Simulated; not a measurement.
# W_Al (0) in a 54-atom cell of AlN (F-43m)

Wanted: the geometry of W_Al at charge 0 in AlN (F-43m), and the states that it brings. We take a cell of 54 host atoms with 1 Al taken out and 1 W put in.

Program: an electronic-structure code. Level of theory: plane-wave PAW DFT, r2SCAN; relaxation and single points of a defect supercell. Results are calculated unless marked as measured.

**1. Starting point**

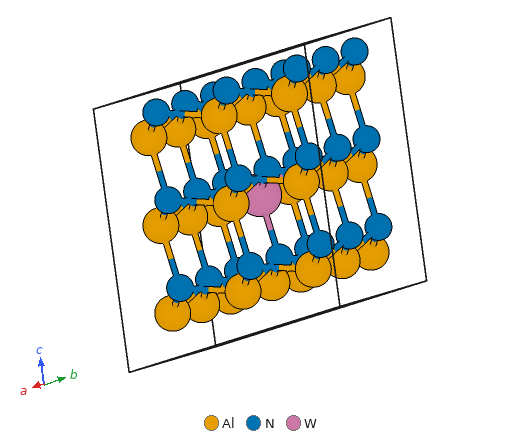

The starting structure, seen slightly off an axis (aluminium orange, nitrogen blue, tungsten pink).

The cell holds 54 atoms: 26 Al, 27 N and 1 W. Its edges and angles: a = 9.269 Å, b = 9.269 Å, c = 9.269 Å, α = 60.0°, β = 60.0°, γ = 60.0°. It derives from AlN (space group F-43m). Nearest the centre at fractional (0.333, 0.667, 0.667): W35 at 0.00 Å, N34 at 1.89 Å, N30 at 1.89 Å, N18 at 1.89 Å, N36 at 1.89 Å, Al23 at 3.09 Å, Al31 at 3.09 Å, Al5 at 3.09 Å.

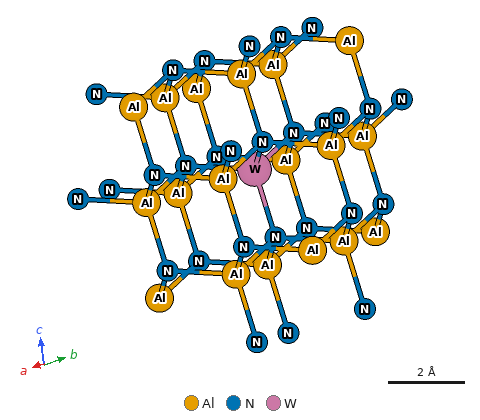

The atoms within 5 Å of the centre.

Structure file:

```xyz
54
Lattice="0.0000 6.5542 6.5542 6.5542 0.0000 6.5542 6.5542 6.5542 0.0000" Properties=species:S:1:pos:R:3 pbc="T T T"
Al    0.0000    0.0000    0.0000
N     1.0924    1.0924    1.0924
Al    2.1847    2.1847    0.0000
N     3.2771    3.2771    1.0924
Al    4.3695    4.3695    0.0000
N     5.4618    5.4618    1.0924
Al    2.1847    0.0000    2.1847
N     3.2771    1.0924    3.2771
Al    4.3695    2.1847    2.1847
N     5.4618    3.2771    3.2771
Al    6.5542    4.3695    2.1847
N     7.6466    5.4618    3.2771
Al    4.3695    0.0000    4.3695
N     5.4618    1.0924    5.4618
Al    6.5542    2.1847    4.3695
N     7.6466    3.2771    5.4618
Al    8.7389    4.3695    4.3695
N     9.8313    5.4618    5.4618
Al    0.0000    2.1847    2.1847
N     1.0924    3.2771    3.2771
Al    2.1847    4.3695    2.1847
N     3.2771    5.4618    3.2771
Al    4.3695    6.5542    2.1847
N     5.4618    7.6466    3.2771
Al    2.1847    2.1847    4.3695
N     3.2771    3.2771    5.4618
Al    4.3695    4.3695    4.3695
N     5.4618    5.4618    5.4618
Al    6.5542    6.5542    4.3695
N     7.6466    7.6466    5.4618
Al    4.3695    2.1847    6.5542
N     5.4618    3.2771    7.6466
Al    6.5542    4.3695    6.5542
N     7.6466    5.4618    7.6466
W     8.7389    6.5542    6.5542
N     9.8313    7.6466    7.6466
Al    0.0000    4.3695    4.3695
N     1.0924    5.4618    5.4618
Al    2.1847    6.5542    4.3695
N     3.2771    7.6466    5.4618
Al    4.3695    8.7389    4.3695
N     5.4618    9.8313    5.4618
Al    2.1847    4.3695    6.5542
N     3.2771    5.4618    7.6466
Al    4.3695    6.5542    6.5542
N     5.4618    7.6466    7.6466
Al    6.5542    8.7389    6.5542
N     7.6466    9.8313    7.6466
Al    4.3695    4.3695    8.7389
N     5.4618    5.4618    9.8313
Al    6.5542    6.5542    8.7389
N     7.6466    7.6466    9.8313
Al    8.7389    8.7389    8.7389
N     9.8313    9.8313    9.8313
```

The host's dielectric constants go in as inputs: 4.64 for the electrons alone, 8.51 with the ions, computed on the host (DFPT, PBEsol, on the r2SCAN cell), and a cell off the functional's own equilibrium shifts the ionic part.

The cell's shortest repeat is 9.3 Å.

Spin is on, and the cell's moment is fixed at 1 μB.

**2. Relaxation, r2SCAN**

Each atom starts 0.05 Å or so off its site in a random direction: a symmetric start keeps its symmetry, and would miss off-centre moves and Jahn–Teller distortions. Forces are taken at one point at (¼, ¼, ¼). The electron count is odd, so at least one spin is unpaired; this run locks the moment at 1 μB.

q0_M1.relax/input.yaml

```yaml
crystal:
  lattice:
    - [0.0, 6.55418986, 6.55418986]
    - [6.55418986, 0.0, 6.55418986]
    - [6.55418986, 6.55418986, 0.0]
  atoms:
    - { symbol: Al, position: [0.0, 0.0, 0.0] }
    - { symbol: "N", position: [0.08333333, 0.08333333, 0.08333333] }
    - { symbol: Al, position: [0.0, 0.0, 0.33333333] }
    - { symbol: "N", position: [0.08333333, 0.08333333, 0.41666667] }
    - { symbol: Al, position: [0.0, 0.0, 0.66666667] }
    - { symbol: "N", position: [0.08333333, 0.08333333, 0.75] }
    - { symbol: Al, position: [0.0, 0.33333333, 0.0] }
    - { symbol: "N", position: [0.08333333, 0.41666667, 0.08333333] }
    - { symbol: Al, position: [0.0, 0.33333333, 0.33333333] }
    - { symbol: "N", position: [0.08333333, 0.41666667, 0.41666667] }
    - { symbol: Al, position: [0.0, 0.33333333, 0.66666667] }
    - { symbol: "N", position: [0.08333333, 0.41666667, 0.75] }
    - { symbol: Al, position: [0.0, 0.66666667, 0.0] }
    - { symbol: "N", position: [0.08333333, 0.75, 0.08333333] }
    - { symbol: Al, position: [0.0, 0.66666667, 0.33333333] }
    - { symbol: "N", position: [0.08333333, 0.75, 0.41666667] }
    - { symbol: Al, position: [0.0, 0.66666667, 0.66666667] }
    - { symbol: "N", position: [0.08333333, 0.75, 0.75] }
    - { symbol: Al, position: [0.33333333, 0.0, 0.0] }
    - { symbol: "N", position: [0.41666667, 0.08333333, 0.08333333] }
    - { symbol: Al, position: [0.33333333, 0.0, 0.33333333] }
    - { symbol: "N", position: [0.41666667, 0.08333333, 0.41666667] }
    - { symbol: Al, position: [0.33333333, 0.0, 0.66666667] }
    - { symbol: "N", position: [0.41666667, 0.08333333, 0.75] }
    - { symbol: Al, position: [0.33333333, 0.33333333, 0.0] }
    - { symbol: "N", position: [0.41666667, 0.41666667, 0.08333333] }
    - { symbol: Al, position: [0.33333333, 0.33333333, 0.33333333] }
    - { symbol: "N", position: [0.41666667, 0.41666667, 0.41666667] }
    - { symbol: Al, position: [0.33333333, 0.33333333, 0.66666667] }
    - { symbol: "N", position: [0.41666667, 0.41666667, 0.75] }
    - { symbol: Al, position: [0.33333333, 0.66666667, 0.0] }
    - { symbol: "N", position: [0.41666667, 0.75, 0.08333333] }
    - { symbol: Al, position: [0.33333333, 0.66666667, 0.33333333] }
    - { symbol: "N", position: [0.41666667, 0.75, 0.41666667] }
    - { symbol: W, position: [0.33333333, 0.66666667, 0.66666667], spin: 1.0 }
    - { symbol: "N", position: [0.41666667, 0.75, 0.75] }
    - { symbol: Al, position: [0.66666667, 0.0, 0.0] }
    - { symbol: "N", position: [0.75, 0.08333333, 0.08333333] }
    - { symbol: Al, position: [0.66666667, 0.0, 0.33333333] }
    - { symbol: "N", position: [0.75, 0.08333333, 0.41666667] }
    - { symbol: Al, position: [0.66666667, 0.0, 0.66666667] }
    - { symbol: "N", position: [0.75, 0.08333333, 0.75] }
    - { symbol: Al, position: [0.66666667, 0.33333333, 0.0] }
    - { symbol: "N", position: [0.75, 0.41666667, 0.08333333] }
    - { symbol: Al, position: [0.66666667, 0.33333333, 0.33333333] }
    - { symbol: "N", position: [0.75, 0.41666667, 0.41666667] }
    - { symbol: Al, position: [0.66666667, 0.33333333, 0.66666667] }
    - { symbol: "N", position: [0.75, 0.41666667, 0.75] }
    - { symbol: Al, position: [0.66666667, 0.66666667, 0.0] }
    - { symbol: "N", position: [0.75, 0.75, 0.08333333] }
    - { symbol: Al, position: [0.66666667, 0.66666667, 0.33333333] }
    - { symbol: "N", position: [0.75, 0.75, 0.41666667] }
    - { symbol: Al, position: [0.66666667, 0.66666667, 0.66666667] }
    - { symbol: "N", position: [0.75, 0.75, 0.75] }
  host:
    repeats: [3, 3, 3]
    atoms:
      - { symbol: Al, position: [0.0, 0.0, 0.0] }
      - { symbol: "N", position: [0.25, 0.25, 0.25] }
basis:
  ecutwfc: 500
  xc_grid: 2
hamiltonian:
  xc: r2scan
  pseudopotentials: { kind: paw, paw: { folder: soft_1 } }
kpoints:
  mp_grid: { grid: [1, 1, 1], shift: [0.25, 0.25, 0.25] }
magnetization:
  spin_polarized: true
  initial_magnetization: 1
  spin_locking: { lock_magnetization: hard }
scf:
  occupations: { method: fixed }
  max_iter: 100
output:
  forces: true
  charged_corrections:
    epsilon: 4.64
    static_epsilon: 8.51
    defect_position: [0.333333, 0.666667, 0.666667]
relax:
  f_tol: 0.02
  max_steps: 80
  random_displacement: { amplitude: 0.05, seed: 94 }
checkpoint:
  write: "../q0_M1.relax.run"
  compress: false
  write_wavefunctions: true
  write_every: 100000
```

On the command line:

```sh
$ dft run input.yaml --threads 4 --pin off --max-ram 7536MiB --backend cpu --events-out ev --progress --plain --runs-dir out
```

Numbers of over 12 decimals in the logs are rounded to 6 here.

Output:

```text
[... repeated set-up lines and file paths are left out, and long positions are rounded to six places ...]
Warning: This run holds its total moment fixed (magnetization.spin_locking.lock_magnetization: hard) and mixes its density by anderson or broyden (scf.mixing.algorithm, typed or taken by auto). [...]
Engine: dft, aarch64-unknown-linux-gnu
Pseudopotentials: kind: paw
Pseudopotential: Al, paw, valence charge 3, recommended cutoff 500 eV (meta_gga), soft_1/Al.paw
Pseudopotential: N, paw, valence charge 5, recommended cutoff 500 eV (meta_gga), soft_1/N.paw
Pseudopotential: W, paw, valence charge 14, recommended cutoff 500 eV (meta_gga), soft_1/W.paw
Functional definition: r2SCAN
  parameter k0 = 0.174
  parameter k1 = 0.065
  parameter a1 = 4.9479
  exchange = r2scan_x(k0 = k0, k1 = k1, a1 = a1)
  correlation = r2scan_c
Crystal: 54 atoms, lattice volume = 563.102 Å³
Basis set: ecut = 500 eV, 14331 PW (Γ), exchange–correlation on 144×144×144 points (8 copies of the dense FFT grid, shifted against one another)
Bands: 168, of which v1, the nominal top of the filled ones, is band 114 counted from 1 (113 counted from 0)
Symmetry: 1 space group operations
k-points: 1
Non-local potential: Al, projectors of the file, l = 0: 2, l = 1: 2, l = 2: 1
Non-local potential: N, projectors of the file, l = 0: 2, l = 1: 2, l = 2: 1
Non-local potential: W, projectors of the file, l = 0: 3, l = 1: 2, l = 2: 2, l = 3: 1
PAW form: soft (Blöchl's): semilocal exchange-correlation on the pseudo side does not see the compensation charge
PAW frozen core: Al, regenerated for the run's functional (the file was generated under x = pbe(κ = 0.804, μ = 0.219515), c = pbe(β = 0.066725))
PAW frozen core: N, regenerated for the run's functional (the file was generated under x = pbe(κ = 0.804, μ = 0.219515), c = pbe(β = 0.066725))
PAW frozen core: W, regenerated for the run's functional (the file was generated under x = pbe(κ = 0.804, μ = 0.219515), c = pbe(β = 0.066725))
PAW one-centre angular grid: Al, 302 points (default); XC on 160 Gauss nodes
PAW one-centre angular grid: N, 302 points (default); XC on 160 Gauss nodes
PAW one-centre angular grid: W, 590 points (default); XC on 160 Gauss nodes
Initial density: superposition of atomic densities (chi_scale 0.1, normalization cell, long waves kept (reshape's long-wave potential 0.04 eV rms))
Starting moments: Σ|m| = 1 μB on 1 of 54 sites
Initial wavefunctions: pseudopotential atomic-orbital guess
Functional: x = r2scan, c = r2scan; τ floored in thin density (d = 2e-4 eV/Å³)
SCF iter   1: F=—  HF=-34942.295459 eV  |F-HF|=—  |Δ(HF+E_count)|=         —  Δρ=6.91e-2 (↑6.87e-2 ↓6.91e-2)  dr2=1.34e2  dr2_τ=3.81e0  dr2_m=1.74e-1  M=1.000 μB ∫|m|=1.557 μB  β_m=1.20  ethr=3.10e-3  ⟨swp⟩=5.0  Hψ=1074  notcnv=0  defer=100
preconditioner: auto → Resta (q_TF=auto, 2.345 Å⁻¹)  ε∞=3.4  [insulator: Δε(μ)=0.022 eV  Ē_g=15.016 eV  n_scr=112 (ndim 8)  ℏωp=23.2 eV  f_vac=0.000  ε∞_Penn≈3.4]
spin=Collinear: Resta preconditioning applied to the charge; magnetization (m = ρ↑ − ρ↓) channel mixes plain (no charge-response kernel on spin).
SCF iter   2: F=—  HF=-34917.415305 eV  |F-HF|=—  |Δ(HF+E_count)|=    2.49e1  Δρ=3.59e-2 (↑3.59e-2 ↓3.55e-2)  dr2=3.56e1  dr2_τ=4.46e-1  dr2_m=2.74e-2  M=1.000 μB ∫|m|=1.437 μB  β_m=1.20  ethr=3.10e-3  ⟨swp⟩=3.0  Hψ=587  notcnv=0  defer=104  κ⁻¹=1.0e0(r=1)
SCF iter   3: F=—  HF=-34913.338754 eV  |F-HF|=—  |Δ(HF+E_count)|=    4.08e0  Δρ=1.91e-2 (↑1.91e-2 ↓1.91e-2)  dr2=6.64e0  dr2_τ=1.18e-1  dr2_m=1.64e-2  M=1.000 μB ∫|m|=1.666 μB  β_m=1.20  ethr=3.10e-3  ⟨swp⟩=3.0  Hψ=586  notcnv=0  defer=100  κ⁻¹=1.9e-1(r=2)
SCF iter   4: F=—  HF=-34913.926799 eV  |F-HF|=—  |Δ(HF+E_count)|=   5.88e-1  Δρ=1.30e-2 (↑1.30e-2 ↓1.29e-2)  dr2=1.98e0  dr2_τ=2.82e-2  dr2_m=4.75e-3  M=1.000 μB ∫|m|=1.919 μB  β_m=1.20  ethr=2.93e-3  ⟨swp⟩=3.0  Hψ=500  notcnv=0  defer=104  κ⁻¹=8.6e-3(r=3)
SCF iter   5: F=—  HF=-34914.162742 eV  |F-HF|=—  |Δ(HF+E_count)|=   2.36e-1  Δρ=5.07e-3 (↑4.81e-3 ↓5.07e-3)  dr2=3.62e-1  dr2_τ=4.78e-3  dr2_m=2.20e-3  M=1.000 μB ∫|m|=2.242 μB  β_m=1.20  ethr=8.72e-4  ⟨swp⟩=2.0  Hψ=414  notcnv=0  defer=104  κ⁻¹=2.4e-3(r=4)
SCF iter   6: F=—  HF=-34914.201201 eV  |F-HF|=—  |Δ(HF+E_count)|=   3.85e-2  Δρ=1.91e-3 (↑1.91e-3 ↓1.74e-3)  dr2=9.32e-2  dr2_τ=6.89e-4  dr2_m=8.31e-4  M=1.000 μB ∫|m|=2.313 μB  β_m=1.20  ethr=1.60e-4  ⟨swp⟩=2.0  Hψ=524  notcnv=0  defer=105  κ⁻¹=4.5e-4(r=5)
SCF iter   7: F=—  HF=-34914.202827 eV  |F-HF|=—  |Δ(HF+E_count)|=   1.63e-3  Δρ=8.50e-4 (↑6.93e-4 ↓8.50e-4)  dr2=1.12e-2  dr2_τ=1.12e-4  dr2_m=4.58e-4  M=1.000 μB ∫|m|=2.236 μB  β_m=1.20  ethr=4.11e-5  ⟨swp⟩=2.5  Hψ=476  notcnv=0  defer=105  κ⁻¹=7.8e-5(r=6)
SCF iter   8: F=—  HF=-34914.206058 eV  |F-HF|=—  |Δ(HF+E_count)|=   3.23e-3  Δρ=5.94e-4 (↑4.89e-4 ↓5.94e-4)  dr2=6.28e-3  dr2_τ=3.92e-5  dr2_m=1.13e-4  M=1.000 μB ∫|m|=2.243 μB  β_m=1.20  ethr=4.92e-6  ⟨swp⟩=2.0  Hψ=527  notcnv=0  defer=105  κ⁻¹=2.2e-5(r=7)
SCF iter   9: F=—  HF=-34914.207105 eV  |F-HF|=—  |Δ(HF+E_count)|=   1.05e-3  Δρ=3.52e-4 (↑3.12e-4 ↓3.52e-4)  dr2=2.46e-3  dr2_τ=1.33e-5  dr2_m=2.02e-5  M=1.000 μB ∫|m|=2.246 μB  β_m=1.20  ethr=2.76e-6  ⟨swp⟩=2.0  Hψ=520  notcnv=0  defer=105  κ⁻¹=5.7e-6(r=8)
[...]
relax step   5: F+E_penalty+E_count = -34917.00590851 eV  Δ(F+E_penalty+E_count) = -1.286e-2 eV  max|allowed force component| = 1.593e-1 eV/Å  Δτ_max = 0.0199 Å  (5 SCF iters, dr2 threshold 2.67e-5 eV, accepted)
relax step   6: F+E_penalty+E_count = -34916.99930465 eV  Δ(F+E_penalty+E_count) = +6.604e-3 eV  max|allowed force component| = 2.681e-1 eV/Å  Δτ_max = 0.0289 Å  (7 SCF iters, dr2 threshold 4.58e-6 eV, rejected (line search))
relax step   7: F+E_penalty+E_count = -34917.00936919 eV  Δ(F+E_penalty+E_count) = -3.461e-3 eV  max|allowed force component| = 4.877e-2 eV/Å  Δτ_max = 0.0142 Å  (9 SCF iters, accepted)
relax step   8: F+E_penalty+E_count = -34917.01046787 eV  Δ(F+E_penalty+E_count) = -1.099e-3 eV  max|allowed force component| = 3.008e-2 eV/Å  Δτ_max = 0.0110 Å  (8 SCF iters, accepted)
[...]
relax step   9: F+E_penalty+E_count = -34917.01081558 eV  Δ(F+E_penalty+E_count) = -3.477e-4 eV  max|allowed force component| = 1.322e-2 eV/Å  Δτ_max = 0.0053 Å  (7 SCF iters, accepted)
NSCF: frozen V_eff on 1 k-points
the band table was solved once a step of the walk had ended and its energy, with any forces and stress, was formed, with the checks that follow a solve (1912 applications of the Hamiltonian). They found nothing against the state; [...]
iter 1 solved again at ethr=3.15e-11 eV; its pass at ethr=3.10e-3 eV (dr2=7.15e-8 eV) is discarded
SCF iter   1: F=—  HF=-34917.010816 eV  |F-HF|=—  |Δ(HF+E_count)|=         —  Δρ=2.41e-6 (↑2.38e-6 ↓2.41e-6)  dr2=7.15e-8  dr2_τ=1.11e-9  dr2_m=7.33e-10  M=1.000 μB ∫|m|=2.440 μB  β_m=1.20  ethr=3.15e-11  ⟨swp⟩=1.0  Hψ=940  notcnv=0
SCF iter   2: F=-34917.010816 eV  HF=-34917.010816 eV  |F-HF|=2.32e-8  |Δ(HF+E_count)|=   2.00e-8  Δρ=1.74e-6 (↑1.74e-6 ↓1.74e-6)  dr2=3.78e-8  dr2_τ=4.97e-10  dr2_m=4.25e-11  M=1.000 μB ∫|m|=2.440 μB  ethr=3.15e-11  ⟨swp⟩=3.0  Hψ=684  notcnv=0
SCF 10 converged in 2 iterations: F = -34917.010816 eV  dr2 = 3.78e-8
NSCF: frozen V_eff on 1 k-points
the band table was solved once a step of the walk had ended and its energy, with any forces and stress, was formed, with the checks that follow a solve (1318 applications of the Hamiltonian). They found nothing against the state; [...]
SCF converged after 2 iterations
Stability not checked: this state was not tested for a lower state beside it, because the mixer in use, unlike msr1, does not test its closes by its own steps (another_mixer; see scf.mixing.algorithm and scf.lower_state_search)
Magnetization: 1.0000 μB (114.0000 up, 113.0000 down)
Absolute magnetization: 2.4677 μB (∫|ρ↑−ρ↓|, with the PAW one-centre terms)
Spin contamination: 0.9969 ħ² per cell (⟨S²⟩ above its minimum at these occupations)
Per-site moments (μB) at R_I (Å): [(-0.000742427, 0.772144), (-0.00123446, 0.777229), (0.000168421, 0.779560), [... 51 left out ...]
Free energy (F): -34917.010816 eV
Harris-Foulkes:  -34917.010816 eV  (|F-HF|=2.32e-8)
Internal energy: -34917.010816 eV  (E = F + TS)
E sigma→0 (E₀):  -34917.010816 eV
Fermi energy:    10.199095 (↑ 9.863343, ↓ 10.199095) eV
--- Per-component energies (eV) ---
  E_band       = 110.006616
  E_kinetic    = 4674.709946
  E_local      = -7127.066516  (includes V_loc(G=0)·N_el)
  E_nonlocal   = 1144.827935
  E_hartree    = 2736.695643
  E_xc         = -2815.573470
  E_vxc        = -3404.373918  (∫ρ·V_xc dr)
  E_paw        = -24469.464100  (= ΣΔE_a)
  E_vpaw       = -833.141671  (= ΣTr[D̂ρ^β])
  E_aug_tail   = -0.000095  (compensation charges beyond the density's cutoff)
  E_vtau       = 181.659782  (kinetic-family band-sum trace: ∫τ·v_τ [+ j·A + Jᵃ·Aᵃ] dr)
  E_ewald      = -9058.190945
  E_core_change = -2.949214  (= ΣΔE_core)
  E_smearing   = -0.000000  (= −TS)
  E_closure    = 0.000000  (closes the sum)
  Σ components = -34917.010816   (vs F -34917.010816, Δ=0.00e0)
--- Forces (eV/Å), atoms counted from 1 ---
  atom   1  Al     0.00053267     0.00363405    -0.00258363
  atom   2  N      0.00037868     0.00137513    -0.00003904
  [... 2 atoms left out ...]
  atom   5  Al    -0.00181542     0.00496323    -0.00551542
  [... 7 atoms left out ...]
  atom  13  Al    -0.00670684     0.00460210     0.00724226
  [... 4 atoms left out ...]
  atom  18  N      0.00352282    -0.00789833    -0.01092459
  [... 4 atoms left out ...]
  atom  23  Al     0.00055798     0.00172795    -0.00183052
  [... 6 atoms left out ...]
  atom  30  N      0.00665889     0.00447348    -0.01263839
  atom  31  Al    -0.00434948    -0.00776475    -0.00852655
  [... 2 atoms left out ...]
  atom  34  N      0.01342396     0.00084424    -0.00306866
  atom  35  W     -0.01266557     0.00086995     0.01295662
  atom  36  N      0.00263626     0.00421359     0.00315954
  [... 16 atoms left out ...]
  atom  53  Al     0.00018418     0.00272009     0.00029072
  [... 1 atom left out ...]
  max |Σ_I F_I| component: 1.10e-2 eV/Å
--- Band table (eV) ---
  k-point 0 ↑: bands = ["-66.5487", "-30.6018", "-30.5882", "-30.1304", [... 160 left out ...] "18.4874", "18.5566", "18.6100", "18.6224"]
  k-point 0 ↓: bands = ["-65.9304", "-29.7709", "-29.7625", "-29.0721", [... 160 left out ...] "18.4824", "18.5704", "18.6057", "18.6489"]
--- Relaxed structure (9 steps of the walk, 8 accepted, 0 SCFs on fresh bases) ---
  F+E_penalty+E_count = -34917.01081558 eV   max|allowed force component| = 1.322e-2 eV/Å
  atoms:
    - { symbol: Al, position: [-0.000389, -3.8222539816274364e-5, 0.000142] }
    - { symbol: N, position: [0.083890, 0.083437, 0.082128] }
    [... 2 atoms left out ...]
    - { symbol: Al, position: [-0.003680, 0.006590, 0.662757] }
    [... 7 atoms left out ...]
    - { symbol: Al, position: [0.004385, 0.662874, 0.002158] }
    [... 4 atoms left out ...]
    - { symbol: N, position: [0.064840, 0.759138, 0.750993] }
    [... 4 atoms left out ...]
    - { symbol: Al, position: [0.334099, 0.005607, 0.663079] }
    [... 6 atoms left out ...]
    - { symbol: N, position: [0.426406, 0.398065, 0.750289] }
    - { symbol: Al, position: [0.330026, 0.662563, 0.001696] }
    [... 2 atoms left out ...]
    - { symbol: N, position: [0.420023, 0.751996, 0.406802] }
    - { symbol: W, position: [0.322696, 0.656299, 0.695861] }
    - { symbol: N, position: [0.424983, 0.757975, 0.750446] }
    [... 16 atoms left out ...]
    - { symbol: Al, position: [0.672697, 0.666845, 0.663182] }
    [... 1 atom left out ...]
```

The job ended after 2.8 min (4 threads of Arm Neoverse V1, shared host; peak memory 1.9 GiB).

(Continued in part 2 of 2.)

[Logs are printed without paths, hosts, clocks, repeated set-up lines and the standing remarks that a program may print on its own settings, such as how far it seeks lower states.]

[Hosts, paths, dates, database ids (printed as entryN), source tags and the programs' standing remarks are cut or masked in the printed files.]

[A defect's name tells the site on which it was built; relaxed atoms can leave that site.]

[For some hosts the program warned that the k-mesh of the response run may be too coarse for force constants and the static dielectric constant; such warnings are not shown here.]
